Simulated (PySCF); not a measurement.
**C3H7F: single-point calculation**

C3H7F, multiplicity 3, computed with PBE0/6-31G*, UKS (PySCF 2.14.0).

The geometry is that of the parent species in another charge or spin state. The geometry comes from this level: PBE0-D4/def2-TZVP.

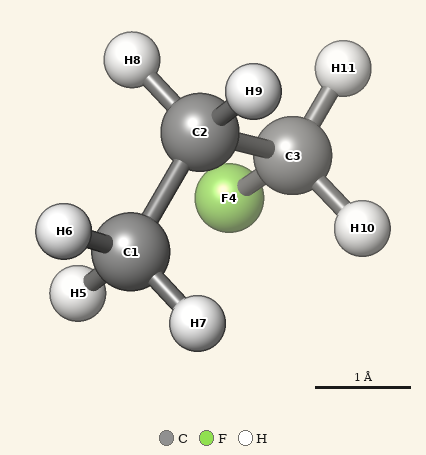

The input geometry (ball-and-stick view, seen at a tilt; atoms are numbered from 1 in the order of the input). Bond lengths as drawn: C–C 1.51 to 1.52 Å, C–F 1.39 Å and C–H 1.09 to 1.10 Å.

Input (input.py):
```python
from pyscf import gto, dft

system = gto.M(
    atom='''
C     -0.289630     1.245420    -0.153930
C      0.471690    -0.044890    -0.403110
C      0.008430    -1.183980     0.468130
F     -1.317730    -1.489300     0.199580
H     -1.357130     1.107780    -0.334920
H      0.062640     2.044560    -0.809030
H     -0.166470     1.581680     0.879430
H      0.378320    -0.346810    -1.451230
H      1.541500     0.099250    -0.213770
H      0.073180    -0.923890     1.530510
H      0.595200    -2.089830     0.288350
''',
    basis='6-31g*',
    spin=2,
    verbose=4,
    charge=0,
    max_memory=1860,
)

ks = dft.UKS(system, xc='pbe0')
ks.conv_tol = 1e-10
ks.grids.level = 5
ks.kernel()
if not ks.converged:
    ks = ks.newton().run(ks.mo_coeff, ks.mo_occ)

e_tot = ks.e_tot
print('E = %.10f Eh' % e_tot)
```

Launched with:
```bash
OMP_NUM_THREADS=1 python input.py
```

Output:
```
PySCF version 2.14.0

[INPUT] num. atoms = 11
[INPUT] num. electrons = 34
[INPUT] charge = 0
[INPUT] spin (= nelec alpha-beta = 2S) = 2
[INPUT] symmetry False subgroup None
[INPUT] Mole.unit = angstrom
[INPUT] Symbol           X                Y                Z      unit          X                Y                Z       unit  Magmom
[INPUT]  1 C     -0.289630000000   1.245420000000  -0.153930000000 AA   -0.547321377458   2.353502710056  -0.290885542354 Bohr   0.0
[INPUT]  2 C      0.471690000000  -0.044890000000  -0.403110000000 AA    0.891364915696  -0.084829805732  -0.761767498073 Bohr   0.0
[INPUT]  3 C      0.008430000000  -1.183980000000   0.468130000000 AA    0.015930391230  -2.237397936963   0.884637490693 Bohr   0.0
[INPUT]  4 F     -1.317730000000  -1.489300000000   0.199580000000 AA   -2.490148806123  -2.814369117315   0.377151539941 Bohr   0.0
[INPUT]  5 H     -1.357130000000   1.107780000000  -0.334920000000 AA   -2.564604015431   2.093400806271  -0.632907073639 Bohr   0.0
[INPUT]  6 H      0.062640000000   2.044560000000  -0.809030000000 AA    0.118372444443   3.863658445241  -1.528845126557 Bohr   0.0
[INPUT]  7 H     -0.166470000000   1.581680000000   0.879430000000 AA   -0.314582707956   2.988942016702   1.661881845726 Bohr   0.0
[INPUT]  8 H      0.378320000000  -0.346810000000  -1.451230000000 AA    0.714921187445  -0.655375917260  -2.742427243753 Bohr   0.0
[INPUT]  9 H      1.541500000000   0.099250000000  -0.213770000000 AA    2.913012821017   0.187555317863  -0.403966753648 Bohr   0.0
[INPUT] 10 H      0.073180000000  -0.923890000000   1.530510000000 AA    0.138290157796  -1.745899069224   2.892244730908 Bohr   0.0
[INPUT] 11 H      0.595200000000  -2.089830000000   0.288350000000 AA    1.124764989341  -3.949206346900   0.544902528018 Bohr   0.0

nuclear repulsion = 130.744369297029
number of shells = 38
number of NR pGTOs = 136
number of NR cGTOs = 70
basis = 6-31g*
ecp = {}

******** <class 'pyscf.dft.uks.UKS'> ********
method = UKS
initial guess = minao
damping factor = 0
level_shift factor = 0
DIIS = <class 'pyscf.scf.diis.CDIIS'>
diis_start_cycle = 1
diis_space = 8
diis_damp = 0
SCF conv_tol = 1e-10
SCF conv_tol_grad = None
SCF max_cycles = 50
direct_scf = True
direct_scf_tol = 1e-13
number electrons alpha = 18  beta = 16
XC library pyscf.dft.libxc version 7.0.0
    S. Lehtola, C. Steigemann, M. J.T. Oliveira, and M. A.L. Marques.,  SoftwareX 7, 1–5 (2018)
XC functionals = pbe0
radial grids:
    Treutler-Ahlrichs [JCP 102, 346 (1995); DOI:10.1063/1.469408] (M4) radial grids

becke partition: Becke, JCP 88, 2547 (1988); DOI:10.1063/1.454033
pruning grids: <function nwchem_prune>
grids dens level: 5
symmetrized grids: False
atomic radii adjust function: <function treutler_atomic_radii_adjust>
small_rho_cutoff = 0
Set gradient conv threshold to 1e-05
tot grids = 337592
init E= -218.268842905495
  alpha nocc = 18  HOMO = 0.0460195660263523  LUMO = 0.0666852033867009
  beta  nocc = 16  HOMO = -0.378546036027332  LUMO = -0.370725580568667

WARN: HOMO 0.0460195660263523 >= LUMO -0.370725580568667

cycle= 1 E= -217.680538577905  delta_E= 0.588  |g|= 0.378  |ddm|= 4.03
  alpha nocc = 18  HOMO = 0.0434879899072529  LUMO = 0.139152908734615
  beta  nocc = 16  HOMO = -0.233934725348694  LUMO = -0.197036065212242

WARN: HOMO 0.0434879899072529 >= LUMO -0.197036065212242

cycle= 2 E= -217.433602518039  delta_E= 0.247  |g|= 0.915  |ddm|= 4.18
  alpha nocc = 18  HOMO = 0.0296143887873721  LUMO = 0.140784701909378
  beta  nocc = 16  HOMO = -0.326750755078161  LUMO = -0.271934688905739

WARN: HOMO 0.0296143887873721 >= LUMO -0.271934688905739

cycle= 3 E= -217.743516706917  delta_E= -0.31  |g|= 0.131  |ddm|= 2.51
  alpha nocc = 18  HOMO = 0.0274157192177702  LUMO = 0.141964048777547
  beta  nocc = 16  HOMO = -0.340095927711007  LUMO = -0.262856406246157

WARN: HOMO 0.0274157192177702 >= LUMO -0.262856406246157

cycle= 4 E= -217.750368496125  delta_E= -0.00685  |g|= 0.101  |ddm|= 0.504
  alpha nocc = 18  HOMO = 0.0176725410182046  LUMO = 0.139419149554815
  beta  nocc = 16  HOMO = -0.344602727815561  LUMO = -0.264649717136844

WARN: HOMO 0.0176725410182046 >= LUMO -0.264649717136844

cycle= 5 E= -217.755206052805  delta_E= -0.00484  |g|= 0.0403  |ddm|= 0.627
  alpha nocc = 18  HOMO = 0.0199014653781822  LUMO = 0.143391716976537
  beta  nocc = 16  HOMO = -0.341170039169274  LUMO = -0.258583217110643

WARN: HOMO 0.0199014653781822 >= LUMO -0.258583217110643

cycle= 6 E= -217.755962552148  delta_E= -0.000756  |g|= 0.0243  |ddm|= 0.134
  alpha nocc = 18  HOMO = 0.0168333618035748  LUMO = 0.142320892155223
  beta  nocc = 16  HOMO = -0.34230635767114  LUMO = -0.257596883111799

WARN: HOMO 0.0168333618035748 >= LUMO -0.257596883111799

cycle= 7 E= -217.756535986123  delta_E= -0.000573  |g|= 0.00823  |ddm|= 0.315
  alpha nocc = 18  HOMO = 0.0159078060642415  LUMO = 0.143126749289478
  beta  nocc = 16  HOMO = -0.341748462930371  LUMO = -0.256010240781661

WARN: HOMO 0.0159078060642415 >= LUMO -0.256010240781661

cycle= 8 E= -217.756687001646  delta_E= -0.000151  |g|= 0.00243  |ddm|= 0.202
  alpha nocc = 18  HOMO = 0.0160646583008397  LUMO = 0.143829955054824
  beta  nocc = 16  HOMO = -0.341312447780993  LUMO = -0.255434918177919

WARN: HOMO 0.0160646583008397 >= LUMO -0.255434918177919

cycle= 9 E= -217.756727088472  delta_E= -4.01e-05  |g|= 0.00225  |ddm|= 0.107
  alpha nocc = 18  HOMO = 0.0162705969753878  LUMO = 0.144558085649755
  beta  nocc = 16  HOMO = -0.340760241172171  LUMO = -0.254803744292893

WARN: HOMO 0.0162705969753878 >= LUMO -0.254803744292893

cycle= 10 E= -217.756752706048  delta_E= -2.56e-05  |g|= 0.00185  |ddm|= 0.0826
  alpha nocc = 18  HOMO = 0.0163206416590671  LUMO = 0.145391563421625
  beta  nocc = 16  HOMO = -0.340207155317773  LUMO = -0.253958687070981

WARN: HOMO 0.0163206416590671 >= LUMO -0.253958687070981

[... cycles 11 to 40 left out ...]
cycle= 41 E= -217.756716280993  delta_E= -8.87e-06  |g|= 0.00161  |ddm|= 0.0687
  alpha nocc = 18  HOMO = 0.0162050659658028  LUMO = 0.147373478598404
  beta  nocc = 16  HOMO = -0.339418257172014  LUMO = -0.251239255594935

WARN: HOMO 0.0162050659658028 >= LUMO -0.251239255594935

cycle= 42 E= -217.756710514779  delta_E= 5.77e-06  |g|= 0.00266  |ddm|= 0.0852
  alpha nocc = 18  HOMO = 0.0162092393819528  LUMO = 0.147366991625643
  beta  nocc = 16  HOMO = -0.33935653574011  LUMO = -0.251327907697811

WARN: HOMO 0.0162092393819528 >= LUMO -0.251327907697811

cycle= 43 E= -217.756711247077  delta_E= -7.32e-07  |g|= 0.00253  |ddm|= 0.00439
  alpha nocc = 18  HOMO = 0.016407798308697  LUMO = 0.147394524638933
  beta  nocc = 16  HOMO = -0.338364525738641  LUMO = -0.252542278692971

WARN: HOMO 0.016407798308697 >= LUMO -0.252542278692971

cycle= 44 E= -217.756715177632  delta_E= -3.93e-06  |g|= 0.000435  |ddm|= 0.0415
  alpha nocc = 18  HOMO = 0.0163186980247372  LUMO = 0.147316681673363
  beta  nocc = 16  HOMO = -0.338695988451233  LUMO = -0.25225689475548

WARN: HOMO 0.0163186980247372 >= LUMO -0.25225689475548

cycle= 45 E= -217.756714649399  delta_E= 5.28e-07  |g|= 0.00103  |ddm|= 0.0273
  alpha nocc = 18  HOMO = 0.0164110399170632  LUMO = 0.14733146533005
  beta  nocc = 16  HOMO = -0.338208678530784  LUMO = -0.252849543775329

WARN: HOMO 0.0164110399170632 >= LUMO -0.252849543775329

cycle= 46 E= -217.756715298291  delta_E= -6.49e-07  |g|= 2.53e-05  |ddm|= 0.0157
  alpha nocc = 18  HOMO = 0.016415236678438  LUMO = 0.147335912050134
  beta  nocc = 16  HOMO = -0.338206397338017  LUMO = -0.252842316431279

WARN: HOMO 0.016415236678438 >= LUMO -0.252842316431279

cycle= 47 E= -217.756715303501  delta_E= -5.21e-09  |g|= 2.14e-05  |ddm|= 0.00114
  alpha nocc = 18  HOMO = 0.0164134294822675  LUMO = 0.147333367788919
  beta  nocc = 16  HOMO = -0.338203524128491  LUMO = -0.252852022091408

WARN: HOMO 0.0164134294822675 >= LUMO -0.252852022091408

cycle= 48 E= -217.756715302452  delta_E= 1.05e-09  |g|= 9.19e-06  |ddm|= 0.00126
  alpha nocc = 18  HOMO = 0.0164126708530752  LUMO = 0.147333732306547
  beta  nocc = 16  HOMO = -0.338201563969052  LUMO = -0.252853302529089

WARN: HOMO 0.0164126708530752 >= LUMO -0.252853302529089

cycle= 49 E= -217.756715300607  delta_E= 1.85e-09  |g|= 4.6e-06  |ddm|= 0.00153
  alpha nocc = 18  HOMO = 0.0164126519370851  LUMO = 0.14733516141452
  beta  nocc = 16  HOMO = -0.338200195764363  LUMO = -0.252852375599234

WARN: HOMO 0.0164126519370851 >= LUMO -0.252852375599234

cycle= 50 E= -217.756715300817  delta_E= -2.09e-10  |g|= 3.15e-06  |ddm|= 0.000245
```

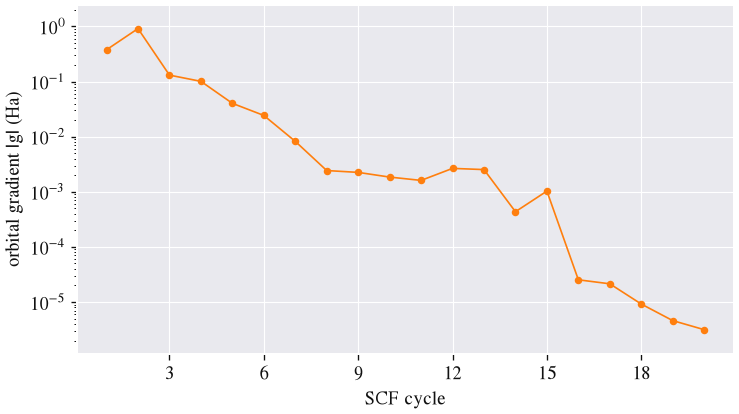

Convergence of the self-consistent field: orbital gradient |g| against the SCF cycle. All cycles printed in the log are drawn one after another.

```
SCF not converged.
SCF energy = -217.756715300817 after 50 cycles  <S^2> = 2.0044073  2S+1 = 3.0029368

******** <class 'pyscf.soscf.newton_ah.SecondOrderUKS'> ********
method = SecondOrderUKS
initial guess = minao
damping factor = 0
level_shift factor = 0
DIIS = <class 'pyscf.scf.diis.CDIIS'>
diis_start_cycle = 1
diis_space = 8
diis_damp = 0
SCF conv_tol = 1e-10
SCF conv_tol_grad = None
SCF max_cycles = 50
direct_scf = True
direct_scf_tol = 1e-13
number electrons alpha = 18  beta = 16
XC library pyscf.dft.libxc version 7.0.0
    S. Lehtola, C. Steigemann, M. J.T. Oliveira, and M. A.L. Marques.,  SoftwareX 7, 1–5 (2018)
XC functionals = pbe0
radial grids:
    Treutler-Ahlrichs [JCP 102, 346 (1995); DOI:10.1063/1.469408] (M4) radial grids

becke partition: Becke, JCP 88, 2547 (1988); DOI:10.1063/1.454033
pruning grids: <function nwchem_prune>
grids dens level: 5
symmetrized grids: False
atomic radii adjust function: <function treutler_atomic_radii_adjust>
small_rho_cutoff = 0
******** <class 'pyscf.dft.uks.UKS'> Newton solver flags ********
SCF tol = 1e-10
conv_tol_grad = None
max. SCF cycles = 50
direct_scf = True
direct_scf_tol = 1e-13
max_cycle_inner = 12
max_stepsize = 0.05
ah_start_tol = 1e+09
ah_level_shift = 0
ah_conv_tol = 1e-12
ah_lindep = 1e-14
ah_start_cycle = 1
ah_max_cycle = 40
ah_grad_trust_region = 2.5
kf_interval = 4
kf_trust_region = 5
canonicalization = True
Set conv_tol_grad to 1e-05
  alpha nocc = 18  HOMO = 0.0164132229512689  LUMO = 0.147336136032853
  beta  nocc = 16  HOMO = -0.338199687385426  LUMO = -0.252851124632667

WARN: HOMO 0.0164132229512689 >= LUMO -0.252851124632667

Initial guess E= -217.756715300817  |g|= 3.1451e-06
macro= 0  E= -217.756715300822  delta_E= -4.83169e-12  |g|= 3.1451e-06  1 KF 2 JK
Canonicalize SCF orbitals
macro X = 1  E=-217.756715300822  |g|= 3.1451e-06  total 2 KF 4 JK

WARN: HOMO 0.016412805348326776 > LUMO -0.2528516300704315 was found in the canonicalized orbitals.

converged SCF energy = -217.756715300822  <S^2> = 2.0044074  2S+1 = 3.0029368
E = -217.7567153008 Eh
```

Summary:

| quantity | value |
| --- | --- |
| outcome | converged |
| total energy | −217.756715 hartree |
| basis functions | 70 |
| ⟨S²⟩ | 2.004 |
| dipole moment | 0.57 D |
| hardware | 1 thread of Arm Neoverse V1, 24 GiB of memory available, shared host |
| wall time | 2.1 min |
| peak memory | 0.7 GiB |

Notes:

Further notes kept with the run: occupied level above an empty one; logged alpha LUMO and gap are faulty.
